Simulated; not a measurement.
# GeSe (Pnma): how G0W0 depends on its starting point

How much of the starting functional survives in the G0W0 gap of GeSe (Pnma)?

Main program and level: unnamed code; G0W0 on several functionals, plane waves, PAW.

The database entry behind the starting cell differs from later determinations by our own check (about 0.3 % short), so it need not match the best structure at ambient conditions.

In doubt: masses and optical values from hybrid runs of this build are listed as unsure (step 4), which bears on the screening that GW takes from such a start.

### 1. The structure

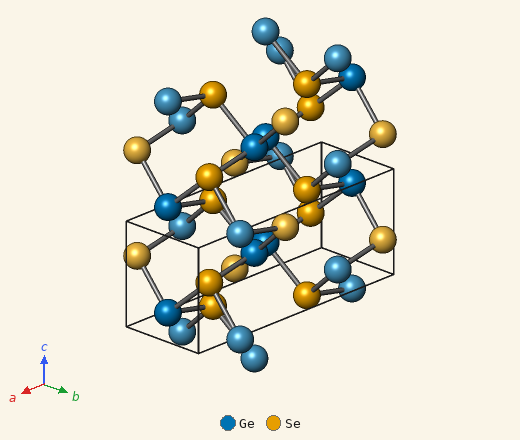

The cell as given, from a free direction (germanium blue, selenium orange). 1×1×2 cells are drawn. Some periodic images of atoms are drawn too.

The cell and positions come from the Crystallography Open Database and are kept as given unless a step says otherwise. The default PAW set here is soft_2. Its files were made with PBE.

### 2. G0W0 on PBEsol

G0W0 replaces the xc potential by the self-energy, built once from these orbitals. Only a window of levels is corrected, while the sums run over the empty bands that the input names.

This step: G0W0 on PBEsol, plane waves, PAW.

File input.yaml:

```yaml
crystal:
  lattice:
    - [10.79, 0.0, 0.0]
    - [0.0, 3.82, 0.0]
    - [0.0, 0.0, 4.38]
  atoms:
    - { symbol: Ge, position: [0.121, 0.75, 0.894] }
    - { symbol: Ge, position: [0.621, 0.75, 0.606] }
    - { symbol: Ge, position: [0.379, 0.25, 0.394] }
    - { symbol: Ge, position: [0.879, 0.25, 0.106] }
    - { symbol: Se, position: [0.852, 0.75, 0.497] }
    - { symbol: Se, position: [0.352, 0.75, 0.003] }
    - { symbol: Se, position: [0.648, 0.25, 0.997] }
    - { symbol: Se, position: [0.148, 0.25, 0.503] }
kpoints:
  mp_grid: { grid: [2, 4, 4] }
hamiltonian:
  xc: pbesol
scf:
  occupations: { method: fixed }
gw:
  n_empty_bands: 1159
  ecut_chi: 200.0
  qp_bands: [v2, c2]
  qp_kpoints: band_edges
  screening: { model: contour_deformation }
```

Command:

```sh
$ dft run input.yaml --threads 3 --pin off --max-ram 64512MiB --backend cuda --events-out ev --progress --plain --runs-dir out --devices 1 --max-vram 24GiB  # rebuilt from the run's record
```

Numbers of over 12 decimals in the logs are rounded to 6 here.

Log:

```text
GPUs: using 1 of 1 available (devices: 1).
Engine: dft, x86_64-unknown-linux-gnu
Pseudopotentials: kind: paw
Pseudopotential: Ge, paw, valence charge 14, recommended cutoff 420 eV (normal), Ge.paw
Pseudopotential: Se, paw, valence charge 16, recommended cutoff 420 eV (normal), Se.paw
Functional definition: PBEsol
  exchange = pbesol_x
  correlation = pbesol_c
device memory: the entry about to start is reckoned to put 3.3 GiB on a device that reports 66.2 GiB free (of which the cap on the GPU budget leaves the run 24.0 GiB)
GPU FFT provider: cuFFT
GPU libraries: cuBLAS 13.8.1, cuFFT 12.4.0, cuSOLVER 12.3.2
Crystal: 8 atoms, lattice volume = 180.534 Å³
Basis set: ecut = 420 eV, 3547 PW (Γ)
Bands: 72, of which v1, the nominal top of the filled ones, is band 60 counted from 1 (59 counted from 0)
Symmetry: 8 space group operations
Space group: Pnma (ITA 62), of the structure as read, at distance tolerance 5.7e-5 Å
k-points: 18 of 32
Non-local potential: Ge, projectors of the file, l = 0: 2, l = 1: 2, l = 2: 3, l = 3: 1
Non-local potential: Se, projectors of the file, l = 0: 2, l = 1: 2, l = 2: 3, l = 3: 1
PAW form: soft (Blöchl's): semilocal exchange-correlation on the pseudo side does not see the compensation charge
PAW frozen core: Ge, regenerated for the run's functional, and the local potential with it (the file was generated under x = pbe(κ = 0.804, μ = 0.219515), c = pbe(β = 0.066725))
PAW frozen core: Se, regenerated for the run's functional, and the local potential with it (the file was generated under x = pbe(κ = 0.804, μ = 0.219515), c = pbe(β = 0.066725))
PAW one-centre angular grid: Ge, 590 points (default); XC on 64 Gauss nodes
PAW one-centre angular grid: Se, 590 points (default); XC on 64 Gauss nodes
Initial density: superposition of atomic densities (neutral atoms: chi_scale 0, normalization atom), corrected by the library's trained network
Initial wavefunctions: pseudopotential atomic-orbital guess
GPU buffer pool allocated for 60750 grid points (all kernels)
GPU transforms: local potential and band sums: pruned to the plane-wave sphere, on 75×25×30
Functional: x = pbesol(κ = 0.804, μ = 0.123457), c = pbesol(β = 0.046)
SCF iter   1: F=—  HF=-38712.678703 eV  |F-HF|=—  |Δ(HF+E_count)|=         —  Δρ=2.68e-3  dr2=1.92e-2  ethr=1.77e-3  ⟨swp⟩=4.8  Hψ=3900  notcnv=0  defer=170
preconditioner: auto → Resta (q_TF=auto, 2.549 Å⁻¹)  ε∞=2.8  [insulator: Δε(μ)=0.650 eV  Ē_g=18.657 eV  n_scr=56 (ndim 8)  ℏωp=24.7 eV  f_vac=0.000  ε∞_Penn≈2.8]
SCF iter   2: F=—  HF=-38712.670879 eV  |F-HF|=—  |Δ(HF+E_count)|=   7.82e-3  Δρ=1.17e-3  dr2=2.35e-3  ethr=1.60e-5  ⟨swp⟩=3.0  Hψ=2618  notcnv=0  defer=174
SCF iter   3: F=—  HF=-38712.670882 eV  |F-HF|=—  |Δ(HF+E_count)|=   3.72e-6  Δρ=5.19e-4  dr2=4.26e-4  ethr=1.96e-6  ⟨swp⟩=2.0  Hψ=1433  notcnv=0  defer=174
SCF iter   4: F=—  HF=-38712.670934 eV  |F-HF|=—  |Δ(HF+E_count)|=   5.13e-5  Δρ=6.44e-5  dr2=7.43e-6  ethr=3.55e-7  ⟨swp⟩=2.0  Hψ=1554  notcnv=0  defer=103
SCF iter   5: F=—  HF=-38712.670937 eV  |F-HF|=—  |Δ(HF+E_count)|=   3.32e-6  Δρ=2.08e-5  dr2=5.35e-7  ethr=6.19e-9  ⟨swp⟩=2.0  Hψ=1914  notcnv=0  defer=102
SCF iter   6: F=—  HF=-38712.670938 eV  |F-HF|=—  |Δ(HF+E_count)|=   5.78e-7  Δρ=1.03e-5  dr2=1.77e-7  ethr=8.33e-11  ⟨swp⟩=8.4  Hψ=4860  notcnv=0
SCF iter   7: F=-38712.670937 eV  HF=-38712.670937 eV  |F-HF|=4.37e-11  |Δ(HF+E_count)|=   9.22e-8  Δρ=1.43e-6  dr2=3.16e-9  ethr=8.33e-11  ⟨swp⟩=3.0  Hψ=3044  notcnv=0
SCF 1 converged in 7 iterations: F = -38712.670937 eV  dr2 = 3.16e-9
  greatest PAW one-centre occupation: 1.000 electrons in one spin orbital (limit 2), on the Se atom at site 7 (counted from 0), in its partial waves of l = 2
device memory: the entry about to start is reckoned to put 4.1 GiB (of the 4.2 GiB reckoned in all, the device holds 0.1 GiB already) on a device that reports 66.1 GiB free (of which the cap on the GPU budget leaves the run 23.9 GiB)
NSCF: frozen V_eff on 18 k-points
the band table was solved once the SCF had ended and its energy, with any forces and stress, was formed, with the checks that follow a solve (4731 applications of the Hamiltonian). They found nothing against the state; the energy, forces and stress were not computed again (output.eigenvalues in the input reference)
device memory: the entry about to start is reckoned to put 8.2 GiB on a device that reports 66.1 GiB free (of which the cap on the GPU budget leaves the run 24.0 GiB)
NSCF: frozen V_eff on 18 k-points
G₀W₀ screening: q 1/18
[... further progress lines ...]
SCF converged after 7 iterations
Free energy (F): -38712.670937 eV
Harris-Foulkes:  -38712.670937 eV  (|F-HF|=4.37e-11)
Internal energy: -38712.670937 eV  (E = F + TS)
E sigma→0 (E₀):  -38712.670937 eV
Fermi energy:    8.662057 eV
--- Per-component energies (eV) ---
  E_band       = -2068.633701
  E_kinetic    = 912.951175
  E_local      = -18650.735946  (includes V_loc(G=0)·N_el)
  E_nonlocal   = -706.141471
  E_hartree    = 8686.336809
  E_xc         = -712.614660
  E_vxc        = -649.765750  (∫ρ·V_xc dr)
  E_paw        = -15369.260854  (= ΣΔE_a)
  E_vpaw       = -347.611485  (= ΣTr[D̂ρ^β])
  E_aug_tail   = -0.001235  (compensation charges beyond the density's cutoff)
  E_ewald      = -12880.910302
  E_core_change = 7.705547  (= ΣΔE_core)
  E_smearing   = -0.000000  (= −TS)
  E_closure    = -0.000000  (closes the sum)
  Σ components = -38712.670937   (vs F -38712.670937, Δ=0.00e0)
--- Band table (eV; the first three rows and the last of 18) ---
  k-point 0: bands = [... 56 lower, 7.4336, 7.6429, 7.9244, 8.6621, 9.3435, 11.3431, 11.4259, 11.4780, ... 8 higher]
  k-point 1: bands = [... 56 lower, 7.3856, 7.7351, 8.4163, 8.5307, 9.7443, 10.2209, 10.8106, 11.1374, ... 8 higher]
  k-point 2: bands = [... 56 lower, 7.7198, 7.7198, 8.3481, 8.3481, 10.0584, 10.0584, 10.8104, 10.8104, ... 8 higher]
  k-point 17: bands = [... 56 lower, 7.2527, 7.2527, 7.2527, 7.2527, 11.2561, 11.2561, 11.2561, 11.2561, ... 8 higher]
--- G₀W₀: contour deformation, 8 samples at zero and on the imaginary axis and 1 off it, 32 q-points, 1159 empty bands' worth ---
  eigenvalues of the whole cell's RPA ε∞ on this k-mesh (on a slab, of 1 + 4πα/V) = 13.5667, 14.5537, 23.2537; static W/v taken at q = 0 is 0.061666
  bands read: the sum over 1219 bands ends inside a degenerate multiplet in 14 slots, whose members it reads at an even weight; the widest, k=15: bands 1217 to 1220 (counted from 1) at 3/4 each
  gw.qp_kpoints: band_edges: 11 of 18 stored k-points solved, in 1 pass; an edge of the gap read off the rows below is read off those points alone
    valence top: of the k-points left out ik 10 came nearest to being solved in a further pass, in band 60 (counted from 1, as in the quasiparticle table): it holds the edge there only if its correction is more favourable than any solved in that band by at least 0.460 eV; those differ by 0.123 eV
    conduction bottom: of the k-points left out ik 5 came nearest to being solved in a further pass, in band 62 (counted from 1, as in the quasiparticle table): it holds the edge there only if its correction is more favourable than any solved in that band by at least 1.082 eV; those differ by 0.060 eV
    ik  band        ε_KS         Σx   Σc(E_QP)       V_xc       Z   E_QP_lin       E_QP  E_QP is
     0    59      7.9244   -16.2406     1.2795   -14.4311  0.7433     7.3877     7.3945  root
     0    60      8.6621   -16.4209     0.7820   -15.1456  0.7533     8.1646     8.1687  root
     0    61      9.3435    -8.6778    -3.5966   -12.2594  0.7714     9.3285     9.3285  root
     0    62     11.3431    -7.8878    -4.1638   -12.0352  0.7627    11.3267    11.3267  root
     1    59      8.4163   -16.6229     0.8636   -15.2642  0.7519     7.9168     7.9213  root
     1    60      8.5307   -16.3376     0.6573   -15.2078  0.7531     8.0545     8.0582  root
     1    61      9.7443    -8.7069    -3.7437   -12.4569  0.7695     9.7505     9.7505  root
     1    62     10.2209    -9.4739    -3.8139   -13.3098  0.7693    10.2429    10.2429  root
     2    59      8.3481   -15.6384     0.3877   -14.8358  0.7568     7.9305     7.9333  root
     2    60      8.3481   -15.6384     0.3877   -14.8358  0.7568     7.9305     7.9333  root
     2    61     10.0584    -9.9770    -3.5661   -13.5095  0.7678    10.0248    10.0248  root
     2    62     10.0584    -9.9770    -3.5661   -13.5095  0.7678    10.0248    10.0248  root
     3    59      7.9772   -15.8479     1.0076   -14.3296  0.7475     7.4607     7.4666  root
     3    60      8.1815   -16.1648     0.7478   -14.9202  0.7517     7.6802     7.6847  root
     3    61      9.7911    -8.6755    -3.8261   -12.5164  0.7697     9.8060     9.8059  root
     3    62      9.8606    -8.8260    -3.6946   -12.5200  0.7698     9.8600     9.8600  root
     4    59      7.7071   -15.9479     1.1416   -14.2913  0.7438     7.1861     7.1921  root
     4    60      8.0631   -16.0175     0.9197   -14.5960  0.7496     7.5563     7.5615  root
     4    61      9.7092    -9.4140    -3.7139   -13.1453  0.7709     9.7266     9.7266  root
     4    62     10.3560    -8.6285    -3.9079   -12.5491  0.7654    10.3687    10.3687  root
     6    59      7.5257   -16.1284     1.1186   -14.5013  0.7446     7.0114     7.0173  root
     6    60      7.5257   -16.1284     1.1186   -14.5013  0.7446     7.0114     7.0173  root
     6    61      9.8310    -8.3438    -3.7006   -12.0324  0.7714     9.8190     9.8190  root
     6    62      9.8310    -8.3438    -3.7006   -12.0324  0.7714     9.8190     9.8190  root
[...]
12    59      8.2563   -16.4349     0.9177   -15.0053  0.7510     7.7396     7.7445  root
    12    60      8.2563   -16.4349     0.9177   -15.0053  0.7510     7.7396     7.7445  root
    12    61     10.2414    -9.2136    -3.8032   -13.0160  0.7657    10.2406    10.2406  root
    12    62     10.2414    -9.2136    -3.8032   -13.0160  0.7657    10.2406    10.2406  root
    15    59      7.1311   -15.5132     1.1556   -13.8607  0.7407     6.6278     6.6343  root
    15    60      7.1311   -15.5132     1.1556   -13.8607  0.7407     6.6278     6.6343  root
    15    61     10.1868    -9.3735    -3.7903   -13.1591  0.7669    10.1822    10.1822  root
    15    62     10.1868    -9.3735    -3.7903   -13.1591  0.7669    10.1822    10.1822  root
```

Wall time 1.8 min (1 × NVIDIA H100 80GB HBM3 (shared by 3 runs) with 3 threads of AMD EPYC 7R13 (Zen 3), shared host); peak memory 6.5 GiB.

This step gave:

```yaml
bands_summed: 1219
rpa_eps_infinity_on_this_mesh_eigenvalues: 13.57, 14.55, 23.25
plane_waves_in_the_screening_matrix: 1167
q_points_in_the_mesh: 32
g0w0_gap_on_the_mesh: 1.160 eV
k_of_the_valence_top: 0, 0, 0
k_of_the_conduction_bottom: 0, 0, 0
starting_gap_on_the_mesh: 0.6815 eV
z_at_the_valence_top: 0.7533
z_at_the_conduction_bottom: 0.7714
least_direct_g0w0_gap_on_the_computed_points: 1.160 eV
```

The gap on the mesh goes from 0.68 eV to 1.16 eV, a correction of +0.48 eV. Between the two edge states, bare exchange in place of the xc potential would open the gap by 4.86 eV, and correlation takes back 4.38 eV.

### 3. G0W0 on PBE

The same correction from a different start measures what one shot leaves open.

This step: G0W0 on PBE, plane waves, PAW.

Edit input.yaml of step 2 so:

```diff
@@ -17,3 +17,3 @@
 hamiltonian:
-  xc: pbesol
+  xc: pbe
 scf:
```

Log:

```text
GPUs: using 1 of 1 available (devices: 1).
[...]
GPU FFT provider: cuFFT
GPU libraries: cuBLAS 13.8.1, cuFFT 12.4.0, cuSOLVER 12.3.2
Crystal: 8 atoms, lattice volume = 180.534 Å³
Basis set: ecut = 420 eV, 3547 PW (Γ)
Bands: 72, of which v1, the nominal top of the filled ones, is band 60 counted from 1 (59 counted from 0)
[... 1 set-up line as in the run before ...]
[...]
k-points: 18 of 32
[...]
GPU buffer pool allocated for 60750 grid points (all kernels)
[...]
SCF iter   1: F=—  HF=-39057.960856 eV  |F-HF|=—  |Δ(HF+E_count)|=         —  Δρ=1.20e-3  dr2=2.92e-3  ethr=1.77e-3  ⟨swp⟩=4.7  Hψ=3907  notcnv=0  defer=169
[...]
SCF iter   6: F=-39057.959961 eV  HF=-39057.959961 eV  |F-HF|=2.80e-8  |Δ(HF+E_count)|=   6.91e-7  Δρ=8.03e-6  dr2=8.71e-8  ethr=8.33e-11  ⟨swp⟩=8.4  Hψ=4827  notcnv=0
SCF 1 converged in 6 iterations: F = -39057.959961 eV  dr2 = 8.71e-8
[...]
NSCF: frozen V_eff on 18 k-points
[...]
G₀W₀ screening: q 1/18
[... further progress lines ...]
SCF converged after 6 iterations
Free energy (F): -39057.959961 eV
[...]
Internal energy: -39057.959961 eV  (E = F + TS)
E sigma→0 (E₀):  -39057.959961 eV
Fermi energy:    8.793721 eV
[...]
--- Band table (eV; the first three rows and the last of 18) ---
  k-point 0: bands = [... 56 lower, 7.5557, 7.7794, 8.0614, 8.7937, 9.5286, 11.5444, 11.6368, 11.6587, ... 8 higher]
  k-point 1: bands = [... 56 lower, 7.5078, 7.8733, 8.5459, 8.6624, 9.9320, 10.4118, 10.9888, 11.2972, ... 8 higher]
  k-point 2: bands = [... 56 lower, 7.8805, 7.8805, 8.4950, 8.4950, 10.2372, 10.2372, 10.9857, 10.9857, ... 8 higher]
  k-point 17: bands = [... 56 lower, 7.3853, 7.3853, 7.3853, 7.3853, 11.4481, 11.4481, 11.4481, 11.4481, ... 8 higher]
[...]
0    59      8.0614   -16.3148     1.3309   -14.3697  0.7442     7.4382     7.4473  root
     0    60      8.7937   -16.4935     0.8322   -15.0888  0.7540     8.2156     8.2213  root
     0    61      9.5286    -8.6635    -3.5759   -12.1042  0.7722     9.3936     9.3933  root
     0    62     11.5444    -7.9055    -4.1439   -11.9070  0.7630    11.4024    11.4020  root
     1    59      8.5459   -16.6621     0.9051   -15.1857  0.7527     7.9686     7.9745  root
     1    60      8.6624   -16.4026     0.7123   -15.1380  0.7538     8.1049     8.1100  root
     1    61      9.9320    -8.7047    -3.7182   -12.3092  0.7703     9.8184     9.8182  root
     1    62     10.4118    -9.4416    -3.8054   -13.1510  0.7701    10.3159    10.3158  root
[...]
15    59      7.2763   -15.5597     1.2035   -13.7629  0.7418     6.6737     6.6830  root
    15    60      7.2763   -15.5597     1.2035   -13.7629  0.7418     6.6737     6.6830  root
    15    61     10.3731    -9.3487    -3.7696   -12.9991  0.7678    10.2541    10.2538  root
    15    62     10.3731    -9.3487    -3.7696   -12.9991  0.7678    10.2541    10.2538  root
```

Elapsed: 63 s, on 1 × NVIDIA H100 80GB HBM3 (shared by 3 runs) with 3 threads; peak memory 6.5 GiB.

Numbers from this step:

* bands summed: 1219
* RPA ε∞ on this mesh (eigenvalues): 13.16, 14.09, 21.59
* plane waves in the screening matrix: 1167
* q-points in the mesh: 32
* G0W0 gap on the mesh: 1.172 eV
* k of the valence top: 0, 0, 0
* k of the conduction bottom: 0, 0, 0
* starting gap on the mesh: 0.7349 eV
* Z at the valence top: 0.7540
* Z at the conduction bottom: 0.7722
* least direct G0W0 gap on the computed points: 1.172 eV

Against the run with 2×4×4 mesh, 1159 empty bands, screening to 200 eV on PBEsol, the gap moves by +0.012 eV, while the start moved by +0.05 eV.

### 4. G0W0 on HSE06

This step: G0W0 on HSE06, plane waves, PAW.

Edit input.yaml of step 3 so:

```diff
@@ -17,3 +17,3 @@
 hamiltonian:
-  xc: pbe
+  xc: hse06
 scf:
```

Log:

```text
GPUs: using 1 of 1 available (devices: 1).
[...]
davidson cushion auto → on  (no smearing: the cushion is to keep the highest requested band from converging to the state above it; pin scf.eigensolver.cushion to override)
[...]
GPU FFT provider: cuFFT
GPU libraries: cuBLAS 13.8.1, cuFFT 12.4.0, cuSOLVER 12.3.2
Crystal: 8 atoms, lattice volume = 180.534 Å³
Basis set: ecut = 420 eV, 3547 PW (Γ)
[...]
1    61     10.1461    -8.3999    -3.6859   -11.8864  0.7938     9.9472     9.9468  root
     1    62     10.6622    -9.1153    -3.8160   -12.7328  0.7935    10.4642    10.4637  root
[...]
15    59      6.8213   -15.5296     1.1096   -14.1229  0.7693     6.5230     6.5243  root
    15    60      6.8213   -15.5296     1.1096   -14.1229  0.7693     6.5230     6.5243  root
    15    61     10.5956    -8.9540    -3.7388   -12.4853  0.7915    10.3886    10.3881  root
    15    62     10.5956    -8.9540    -3.7388   -12.4853  0.7915    10.3886    10.3881  root
[key lines of the parts left out:]
Free energy (F): -39066.972655 eV
Fermi energy:    8.459093 eV
```

The job ended after 5.3 min (1 × NVIDIA H100 80GB HBM3 (shared by 3 runs) with 3 threads; peak memory 6.6 GiB).

This step gave:

```
bands summed                                 : 1219
RPA ε∞ on this mesh (eigenvalues)            : 10.47, 11.06, 14.14
plane waves in the screening matrix          : 1167
G0W0 gap on the mesh                         : 1.373 eV
k of the valence top                         : 0, 0, 0
k of the conduction bottom                   : 0, 0, 0
starting gap on the mesh                     : 1.244 eV
least direct G0W0 gap on the computed points : 1.373 eV
```

Against the run with 2×4×4 mesh, 1159 empty bands, screening to 200 eV on PBE, the gap moves by +0.20 eV, while the start moved by +0.51 eV.

### 5. The starts together

All on the 2×4×4 mesh with 1159 empty bands and screening to 200 eV. Times are wall times on 1 × NVIDIA H100 80GB HBM3 (shared by 3 runs) with 3 threads of AMD EPYC 7R13 (Zen 3), shared host, good to a factor of about two.

```tsv
start	starting gap (eV)	shift (eV)	G0W0 gap (eV)	RPA ε∞ (harmonic mean)	Z (valence, conduction)	time
PBEsol	0.68	+0.48	1.16	16.18	0.75, 0.77	1.8 min
PBE	0.73	+0.44	1.17	15.52	0.75, 0.77	63 s
HSE06	1.24	+0.13	1.37	11.69	0.78, 0.80	5.3 min
```

The parts of the quasiparticle energy at the two band edges (eV; QP = start + Σx + Σc − Vxc):

```tsv
run	edge	start	Σx	Σc	Vxc	Z	QP
PBEsol	valence top	8.66	-16.42	0.78	-15.15	0.75	8.17
PBEsol	conduction bottom	9.34	-8.68	-3.60	-12.26	0.77	9.33
PBE	valence top	8.79	-16.49	0.83	-15.09	0.75	8.22
PBE	conduction bottom	9.53	-8.66	-3.58	-12.10	0.77	9.39
HSE06	valence top	8.46	-16.52	0.80	-15.40	0.78	8.13
HSE06	conduction bottom	9.70	-8.38	-3.56	-11.75	0.80	9.51
```

For a hybrid start, Vxc holds its share of exact exchange.

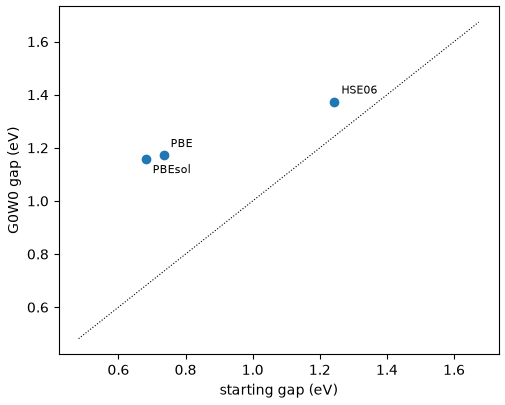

G0W0 gap against starting gap; on the dotted line the correction would vanish.

### 6. Results

| Property | Result |
| --- | --- |
| G0W0@PBEsol | 1.16 eV (start 0.68 eV) |
| G0W0@PBE | 1.17 eV (start 0.73 eV) |
| G0W0@HSE06 | 1.37 eV (start 1.24 eV) |
| known limits | not at the basis limit; no spin-orbit coupling; coarse k mesh |

**Reading.** The starting gaps span 0.56 eV and the G0W0 gaps 0.21 eV. Between PBEsol and HSE06, 0.21 eV of the 0.56 eV survives, 38 %. HSE06 screens less than PBEsol (ε∞ 11.69 against 16.18). Of the 0.21 eV by which its G0W0 gap is higher, the correlation part gives +0.02 eV, and exchange with the one-particle terms, which follow the orbitals, +0.20 eV. The smallest correction, +0.13 eV, is on HSE06, the start nearest to reproducing itself. Bands and cutoff are finite, so the gap is not at the basis limit. The miss can reach some tenths of an eV and take either sign; the mesh is an error of its own. The 2×4×4 mesh is coarse for this cell (its supercell is 15 Å along the shortest edge). The RPA ε∞ on it, from the PBEsol start, is 13.57, 14.55 and 23.25; such meshes misread the long-range screening, most where the gap is narrow. The many-body steps are scalar-relativistic: spin-orbit coupling is not in them.

[Paths, hosts, dates, memory and timing lines, banners, echoed tables and standing remarks are left out of the program output.]

[Logs are printed without paths, hosts, clocks, repeated set-up lines and the standing remarks that a program may print on its own settings, such as how far it seeks lower states.]

[Runs of the session that timed out or met a known fault of the program may be left out.]

[Cells called generated may have been cut or substituted from an entry of the Crystallography Open Database or the Materials Project.]

[Hosts, paths, dates, database ids (printed as entryN), source tags and the programs' standing remarks are cut or masked in the printed files.]
